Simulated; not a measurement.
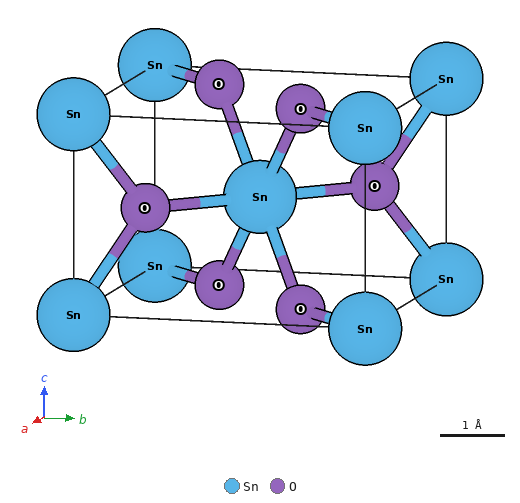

Fig. 1: The input geometry (ball-and-stick view of the cell of the calculation, seen slightly off an axis). An atom can appear more than once, as a periodic image. Near neighbours in the periodic cell (some may lie outside the picture): Sn has 6 O at 2.05 to 2.06 Å; O has 3 Sn at 2.05 to 2.06 Å.

Single-point calculation, with input and output: SnO$_{2}$

- system: SnO$_{2}$ (P4₂/mnm, 6 atoms in the cell)
- method: DFT LDA, scalar-relativistic, plane waves, PAW, no spin polarisation

The structure derives from an entry of the Crystallography Open Database. Figures and captions count atoms from 1; the log counts them from 0 in places.

**Input file**
```yaml
crystal:
  lattice:
    - [4.738, 0.0, 0.0]
    - [0.0, 4.738, 0.0]
    - [0.0, 0.0, 3.1865]
  atoms:
    - { symbol: Sn, position: [0.0, 0.0, 0.0] }
    - { symbol: Sn, position: [0.5, 0.5, 0.5] }
    - { symbol: O, position: [0.3071, 0.3071, 0.0] }
    - { symbol: O, position: [0.1929, 0.8071, 0.5] }
    - { symbol: O, position: [0.6929, 0.6929, 0.0] }
    - { symbol: O, position: [0.8071, 0.1929, 0.5] }
basis:
  ecutwfc: 420
kpoints:
  mp_grid: { grid: [4, 4, 6] }
hamiltonian:
  xc: lda
scf:
  occupations: { method: gaussian, width: 0.1 }
output:
  forces: true
  stress: true
  eigenvalues: true
```

Command:
```bash
dft run input.yaml --threads 2 --pin off --max-ram 6144MiB --backend cpu --events-out ev --progress --plain --runs-dir out
```

**The program's output**
```
Engine: dft, x86_64-unknown-linux-gnu
Pseudopotentials: kind: paw
Pseudopotential: Sn, paw, valence charge 14, recommended cutoff 420 eV (normal), Sn.paw
Pseudopotential: O, paw, valence charge 6, recommended cutoff 420 eV (normal), O.paw
Functional definition: SPW92
  exchange = slater_x
  correlation = pw_c
Crystal: 6 atoms, lattice volume = 71.533 Å³
Basis set: ecut = 420 eV, 1411 PW (Γ)
Bands: 32, of which v1, the nominal top of the filled ones, is band 26 counted from 1 (25 counted from 0)
Symmetry: 16 space group operations
Space group: P42/mnm (ITA 136), of the structure as read, at distance tolerance 4.2e-5 Å
k-points: 24 of 96
Non-local potential: Sn, projectors of the file, l = 0: 2, l = 1: 2, l = 2: 2, l = 3: 2
Non-local potential: O, projectors of the file, l = 0: 2, l = 1: 2, l = 2: 1
PAW form: soft (Blöchl's): semilocal exchange-correlation on the pseudo side does not see the compensation charge
PAW frozen core: Sn, regenerated for the run's functional, and the local potential with it (the file was generated under x = pbe(κ = 0.804, μ = 0.2195149727645171), c = pbe(β = 0.06672455060314922))
PAW frozen core: O, regenerated for the run's functional, and the local potential with it (the file was generated under x = pbe(κ = 0.804, μ = 0.2195149727645171), c = pbe(β = 0.06672455060314922))
PAW one-centre angular grid: Sn, 590 points (default); XC on 64 Gauss nodes
PAW one-centre angular grid: O, 110 points (default); XC on 64 Gauss nodes
Initial density: superposition of atomic densities (neutral atoms: chi_scale 0, normalization atom), corrected by the library's trained network
Initial wavefunctions: pseudopotential atomic-orbital guess
Functional: x = slater, c = lda
SCF iter   1: F=—  HF=-13980.421146 eV  |F-HF|=—  |Δ(HF+E_count)|=         —  Δρ=1.88e-2  dr2=2.10e-1  ethr=1.77e-3  ⟨swp⟩=5.8  Hψ=3310  notcnv=0  defer=1
preconditioner: auto → Resta (q_TF=auto, 2.587 Å⁻¹)  ε∞=3.7  [insulator: Δε(μ)=0.964 eV  Ē_g=19.406 eV  σ=0.100 eV  W_gap=1.00  n_scr=18 (ndim 8)  ℏωp=31.7 eV  f_vac=0.027  D(μ)=0.00/eV (n_scr^D=0)  ε∞_Penn≈3.7]
SCF iter   2: F=—  HF=-13980.360415 eV  |F-HF|=—  |Δ(HF+E_count)|=   6.07e-2  Δρ=4.89e-3  dr2=6.81e-3  ethr=4.04e-4  ⟨swp⟩=2.3  Hψ=1321  notcnv=0  defer=41
SCF iter   3: F=—  HF=-13980.358101 eV  |F-HF|=—  |Δ(HF+E_count)|=   2.31e-3  Δρ=2.10e-3  dr2=1.68e-3  ethr=1.31e-5  ⟨swp⟩=2.5  Hψ=1236  notcnv=0  defer=17
automatic band count: iteration 3 solves 31 bands in place of 32: the levels show a gap, and the empty bands left out lie too high to hold charge; the band table lists the bands solved (type scf.n_extra_bands for more)
SCF iter   4: F=—  HF=-13980.357563 eV  |F-HF|=—  |Δ(HF+E_count)|=   5.38e-4  Δρ=3.71e-4  dr2=7.38e-5  ethr=3.23e-6  ⟨swp⟩=2.0  Hψ=1316  notcnv=0  defer=17
SCF iter   5: F=—  HF=-13980.357555 eV  |F-HF|=—  |Δ(HF+E_count)|=   7.92e-6  Δρ=7.94e-5  dr2=3.21e-6  ethr=1.42e-7  ⟨swp⟩=1.8  Hψ=930  notcnv=0  defer=17
SCF iter   6: F=—  HF=-13980.357556 eV  |F-HF|=—  |Δ(HF+E_count)|=   7.82e-7  Δρ=1.47e-5  dr2=1.20e-7  ethr=6.17e-9  ⟨swp⟩=2.6  Hψ=1062  notcnv=0  defer=17
SCF iter   7: F=-13980.357556 eV  HF=-13980.357556 eV  |F-HF|=3.22e-9  |Δ(HF+E_count)|=   2.63e-8  Δρ=2.95e-6  dr2=4.42e-9  ethr=1.92e-10  ⟨swp⟩=8.5  Hψ=3106  notcnv=0
SCF 1 converged in 7 iterations: F = -13980.357556 eV  dr2 = 4.42e-9
  greatest PAW one-centre occupation: 0.998 electrons in one spin orbital (limit 2), on the Sn atom at site 1 (counted from 0), in its partial waves of l = 2
SCF converged after 7 iterations
Free energy (F): -13980.357556 eV
Harris-Foulkes:  -13980.357556 eV  (|F-HF|=3.22e-9)
Internal energy: -13980.357556 eV  (E = F + TS)
E sigma→0 (E₀):  -13980.357556 eV
Fermi energy:    9.726790 eV
--- Per-component energies (eV) ---
  E_band       = -131.425554
  E_kinetic    = 1081.121657
  E_local      = -2867.990692  (includes V_loc(G=0)·N_el)
  E_nonlocal   = 150.982292
  E_hartree    = 1481.731358
  E_xc         = -1041.950908
  E_vxc        = -564.363194  (∫ρ·V_xc dr)
  E_paw        = -8602.647153  (= ΣΔE_a)
  E_vpaw       = -894.646946  (= ΣTr[D̂ρ^β])
  E_aug_tail   = 0.010187  (compensation charges beyond the density's cutoff)
  E_ewald      = -4182.851779
  E_core_change = 1.237482  (= ΣΔE_core)
  E_smearing   = -0.000000  (= −TS)
  E_closure    = 0.000000  (closes the sum)
  Σ components = -13980.357556   (vs F -13980.357556, Δ=0.00e0)
--- Forces (eV/Å), atoms counted from 1 ---
  atom   1  Sn     0.00000000    -0.00000000     0.00000000
  atom   2  Sn    -0.00000000    -0.00000000    -0.00000000
  atom   3  O     -0.10912825    -0.10912825     0.00000000
  atom   4  O      0.10912825    -0.10912825    -0.00000000
  atom   5  O      0.10912825     0.10912825    -0.00000000
  atom   6  O     -0.10912825     0.10912825     0.00000000
  max |Σ_I F_I| component: 1.39e-17 eV/Å
--- Stress (GPa, compression-positive) ---
       -1.098961       0.000000       0.000000
        0.000000      -1.098961       0.000000
        0.000000       0.000000      -0.069831
  P = ⅓ Tr σ = -0.7559 GPa (-7.559 kbar)
--- Band table (eV; the first three rows and the last of 24) ---
  k-point 0: bands = ["-11.8490", "-11.1098", "-10.8092", "-10.7944", "-10.7944", "-10.6909", "-10.6516", "-10.5585", "-10.5355", "-10.5355", "-9.6093", "-7.6612", "-7.6612", "-5.8740", "0.9312", "5.0075", "5.0075", "5.1092", "5.9772", "7.0563", "7.1867", "7.9024", "7.9024", "8.3623", "8.3623", "9.1600", "10.2936", "15.0668", "15.2710", "15.2710", "19.2812"]
  k-point 1: bands = ["-11.7161", "-11.0389", "-11.0389", "-10.9516", "-10.7583", "-10.7127", "-10.6401", "-10.5701", "-10.5701", "-10.5596", "-9.4555", "-7.2444", "-7.2444", "-6.0851", "0.8874", "4.9179", "5.2633", "5.2633", "5.5036", "6.1621", "6.9396", "6.9618", "6.9618", "8.3848", "8.3848", "8.9234", "11.7932", "15.5786", "16.3620", "16.3620", "18.0743"]
  k-point 2: bands = ["-11.4289", "-11.4289", "-11.4037", "-10.8787", "-10.6357", "-10.6264", "-10.6264", "-10.6137", "-10.6125", "-10.5662", "-8.8751", "-6.7698", "-6.4875", "-6.4875", "0.9927", "3.3674", "4.8593", "5.3643", "5.3643", "6.0921", "6.0921", "6.1724", "6.6883", "8.1501", "8.1501", "8.2876", "13.8184", "15.8894", "17.7307", "18.3355", "18.3355"]
  k-point 23: bands = ["-11.6059", "-11.6059", "-11.1050", "-11.1050", "-10.6561", "-10.6561", "-10.5771", "-10.5771", "-10.5342", "-10.5342", "-7.6444", "-7.6444", "-6.2086", "-6.2086", "0.9908", "0.9908", "4.0219", "4.0219", "6.5694", "6.5694", "6.6757", "6.6757", "8.1646", "8.1646", "8.3144", "8.3144", "13.8708", "13.8708", "17.7628", "17.7628", "19.9255"]
```

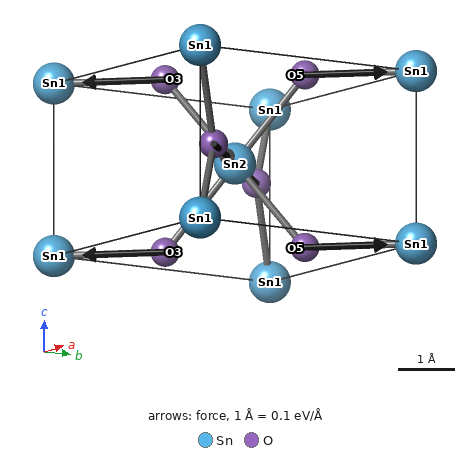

Fig. 2: Forces on the atoms as black arrows (ball-and-stick view of the cell of the calculation, seen at an oblique angle; atoms are numbered from 1 in the order of the input). The largest act on all 4 O atoms (0.15 eV/Å). The geometry is not a stationary point of this energy.

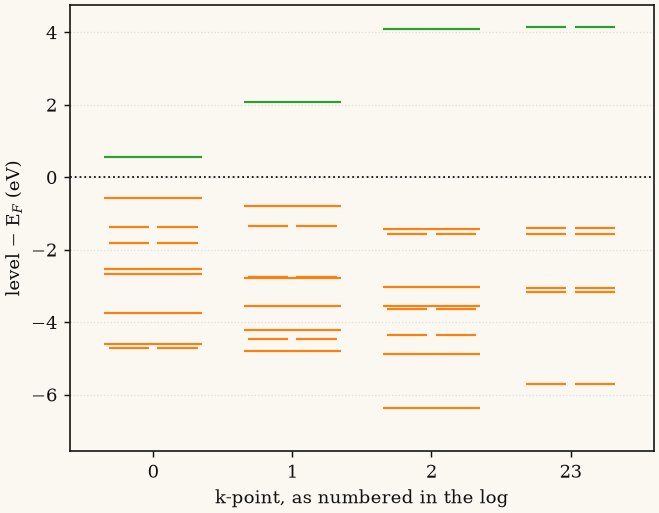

Fig. 3: Kohn–Sham levels near the Fermi level (dotted) at the few k-points that the log prints; levels within 0.02 eV of each other stand side by side. Among these points the highest filled and lowest empty levels are 1.13 eV apart, which is the gap on the mesh.

**Key numbers**

```tsv
quantity	value
outcome	converged
space group (tolerance 0.01 Å)	P4₂/mnm (136)
electrons treated	52
free energy	−13980.3576 eV
Fermi energy	9.727 eV
gap on the k-point mesh	1.13 eV
pressure	−0.76 GPa
largest force (length of the vector)	0.154 eV/Å
hardware	2 threads of Oxide Virtual Turin-like (Zen 5), 32 GiB of memory available, shared host
wall time	4.1 s (CPU time 3.5 s)
peak memory	0.39 GiB
```
